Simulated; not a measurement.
**Si2H6OF4: single-point calculation**

System: Si2H6OF4.
Method: RKS PBE0-D4/def2-TZVPP.

The geometry is the reactant side of a reaction. The reaction was set up to form Si1–F8, H7–F10 and O2–H9 and to break Si1–O2, H7–F8 and H9–F10 (atoms counted from 1 in the order of the input); sticks are drawn by distance alone. The geometry comes from this level: PBE0-D4/def2-TZVP.

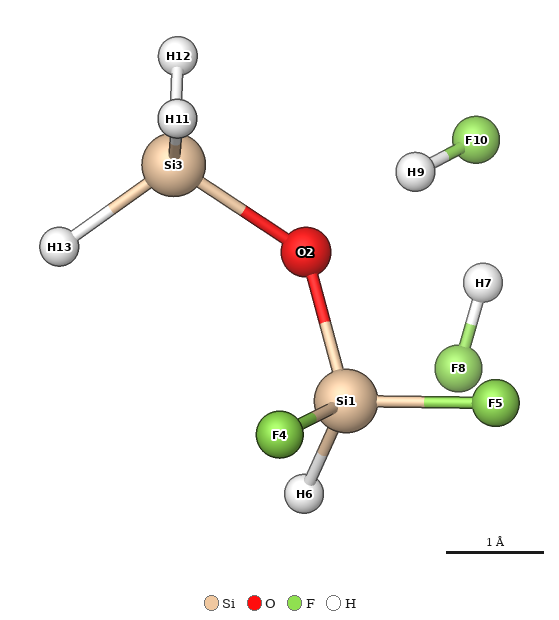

**Figure 1.** The input geometry (ball-and-stick view, seen at a tilt; atoms are numbered from 1 in the order of the input).

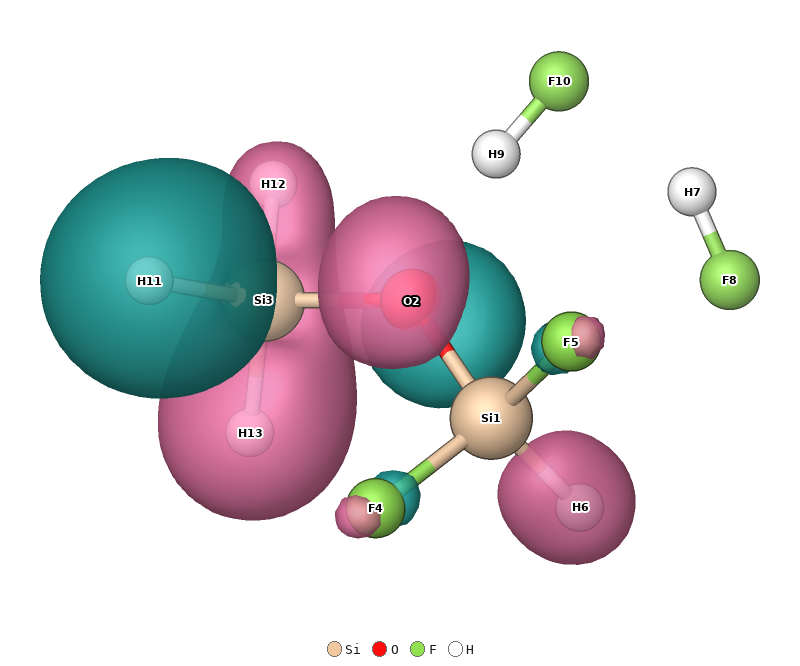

**Figure 2.** One frontier orbital at ±0.1 Å⁻³ᐟ² (teal and pink are the two phases), seen at a tilt. The HOMO, at −10.01 eV. Its weight (Hirshfeld) is mainly on Si3 (30 %), H11 (25 %), O2 (25 %) and H13 (10 %).

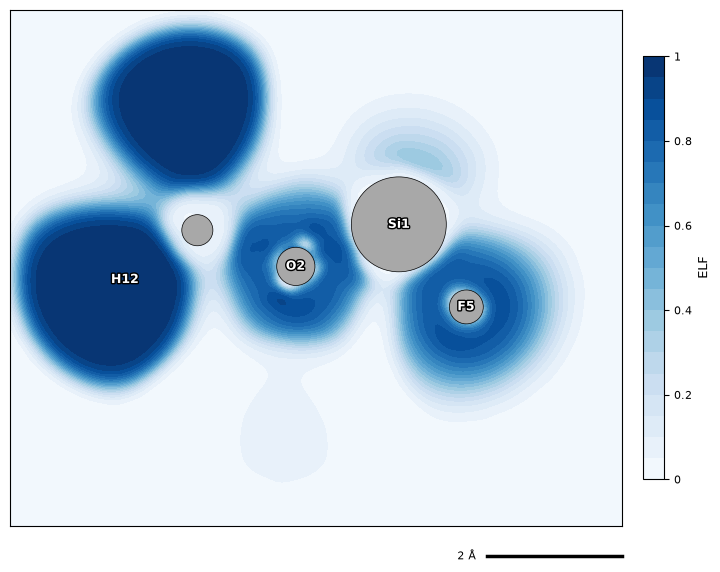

**Figure 3.** Electron localisation function on the plane of atoms O2, Si1 and F5. Grey discs, where drawn, cover atomic cores. Atoms in the plane: Si, O, F and H. Si–F (1.57 Å): the ELF peaks at about 0.85 between the atoms.

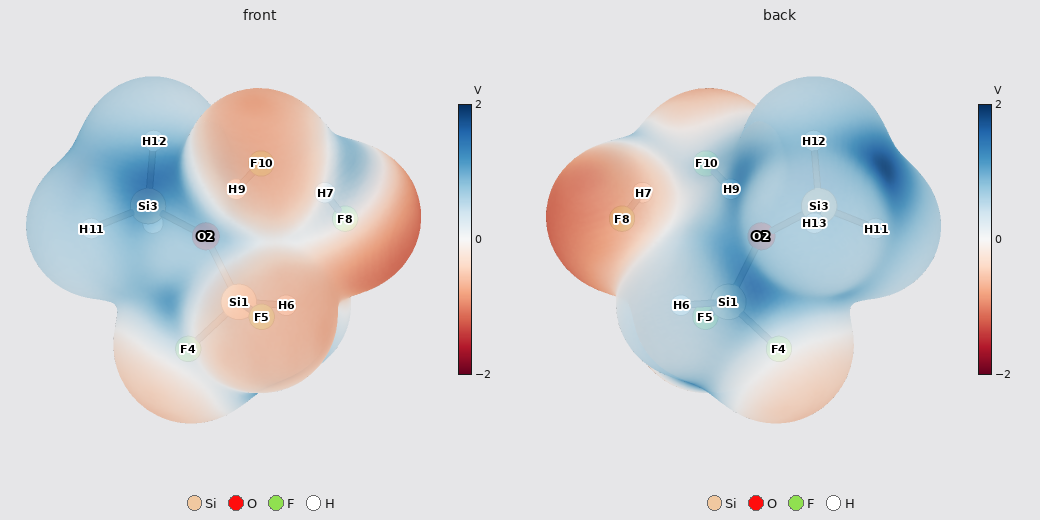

**Figure 4.** The molecular electrostatic potential painted on the density surface at 0.001 e/bohr³, seen at a tilt and from behind; red is negative and blue positive. A positive charge is drawn to the negative regions and a negative charge to the positive ones.

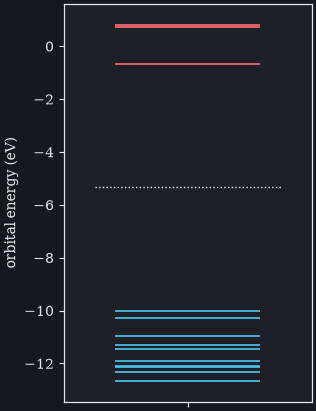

**Figure 5.** Orbital energies near the frontier; the dotted line parts filled from empty levels, and levels within 0.02 eV of each other stand side by side. Highest filled −10.01 eV, lowest empty −0.66 eV, 9.35 eV apart.

The input that produced these results follows, with the program's output.

### Input file
```yaml
crystal:
  periodic: [false, false, false]
  atoms:
    - {symbol: Si, position_ang: [-1.167468, 0.646238, 0.704998]}
    - {symbol: O, position_ang: [0.024172, 0.187878, -0.324758]}
    - {symbol: Si, position_ang: [0.042863, -0.172104, -1.962754]}
    - {symbol: F, position_ang: [-2.177736, 1.523289, -0.143070]}
    - {symbol: F, position_ang: [-0.509527, 1.579802, 1.785352]}
    - {symbol: H, position_ang: [-1.894736, -0.470322, 1.297524]}
    - {symbol: H, position_ang: [1.286699, -0.976373, 2.099772]}
    - {symbol: F, position_ang: [0.459500, -1.237993, 2.453173]}
    - {symbol: H, position_ang: [1.504288, -0.004956, 0.388769]}
    - {symbol: F, position_ang: [2.258576, -0.245347, 0.912008]}
    - {symbol: H, position_ang: [0.064005, 1.089845, -2.734586]}
    - {symbol: H, position_ang: [1.275687, -0.956155, -2.189360]}
    - {symbol: H, position_ang: [-1.166220, -0.963899, -2.287068]}
basis:
  gaussian: {orbitals: def2-TZVPP}
hamiltonian: {xc: pbe0, dispersion: d4}
output: {orbitals: {seedname: orbitals}}
```

Launched with:
```bash
dft run in.yaml --threads 4 --pin off --events-out ev --progress --plain --max-ram 46080MiB --backend cuda --devices 0, --max-vram 37GiB
```

### Output
```
Functional definition: PBE0
  name "PBE0"
  cite "Adamo & Barone, J. Chem. Phys. 110, 6158 (1999) doi:10.1063/1.478522"
  cite "Perdew, Burke & Ernzerhof, Phys. Rev. Lett. 77, 3865 (1996) doi:10.1103/PhysRevLett.77.3865"
  parent pbe
  parameter a = 0.25
  parameter kappa = 0.804
  parameter beta = 0.06672455060314922
  exchange = (1 - a)*pbe_x(kappa = kappa, mu = beta*pi^2/3) + a*exact_x
  correlation = pbe_c(beta = beta)
1711 factors; their error is unknown
mean field evaluation 1: about -28754.1306 eV, gradient 7.3e1 eV
mean field evaluation 2: about -28745.9287 eV, gradient 1.0e2 eV
mean field evaluation 4: about -28761.2862 eV, gradient 4.7e0 eV
mean field evaluation 8: about -28761.3140 eV, gradient 3.9e-2 eV
mean field evaluation 16: about -28761.3945 eV, gradient 3.7e-5 eV
mean field -28761.39454956 eV, -1056.9617545229 hartree, gradient 3.7e-5 eV, S^2 0.000000; 0 other end points of the search recorded, 0 dependent functions left out
reference -28761.39458165 eV, -1056.9617557022 hartree; 39, 39 occupied and 284, 284 virtual orbitals, 1711 factors
Total energy: -28761.63416113 eV, -1056.9705600857 hartree
```

### Results in brief

- outcome: converged
- total energy: −28761.6342 eV
- mean-field energy: −28761.3946 eV
- dispersion energy: −0.2396 eV
- SCF solution under orbital rotations: stable
- HOMO: −10.01 eV
- LUMO: −0.66 eV
- hardware: 4 CPU threads and a GPU, shared host
- wall time: 2 s (CPU time 2.2 s)
- peak memory: 0.88 GiB

Hardware used: one NVIDIA H100 GPU, with 4 threads of AMD EPYC 7R13. The machine and GPU were shared with other jobs. The program was a development build.
